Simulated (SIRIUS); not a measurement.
```
CELL_PARAMETERS angstrom
2.29100 -3.96813 0.00000
2.29100 3.96813 0.00000
0.00000 0.00000 7.24400
ATOMIC_POSITIONS crystal
Sb 0.33792 0.67979 0.76064
Sb 0.66893 0.33517 0.23808
Mg 0.98390 0.99633 0.00115
Mg 0.33464 0.66180 0.36887
Mg 0.65212 0.32705 0.63198
```

Space group P1; not relaxed (largest force 0.7 eV/Å).

All numbers below come from Kohn-Sham DFT of a periodic cell, PBEsol, all-electron FP-LAPW in SIRIUS.

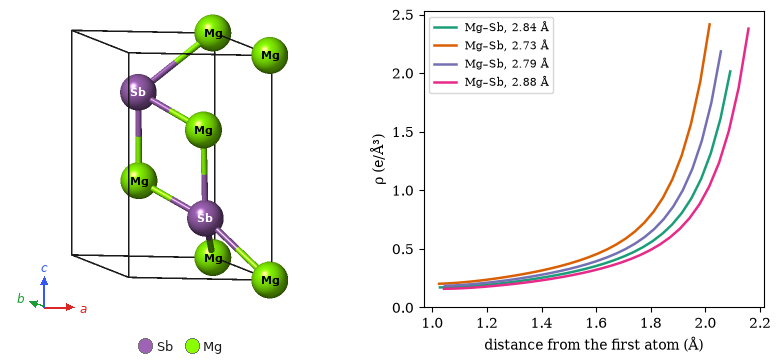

Mg₃Sb₂. Total electron density along straight lines between neighbouring atoms. The curves leave out the atomic cores. The structure is drawn too.

Q: Compare the contacts.

A: Mg–Sb (2.84 Å): ρ at the midpoint is about 0.26 e/Å³.
Mg–Sb (2.73 Å): ρ is about 0.3 e/Å³ halfway.
Mg–Sb (2.79 Å): ρ at the midpoint is about 0.28 e/Å³.
Mg–Sb (2.88 Å): the density is about 0.25 e/Å³ at the midpoint.

Cost: a run of the PBEsol single point behind this (5 atoms in its input) needed 16 min (wall time) on one thread of Arm Neoverse V2. The host was shared with other jobs, which can slow a run.
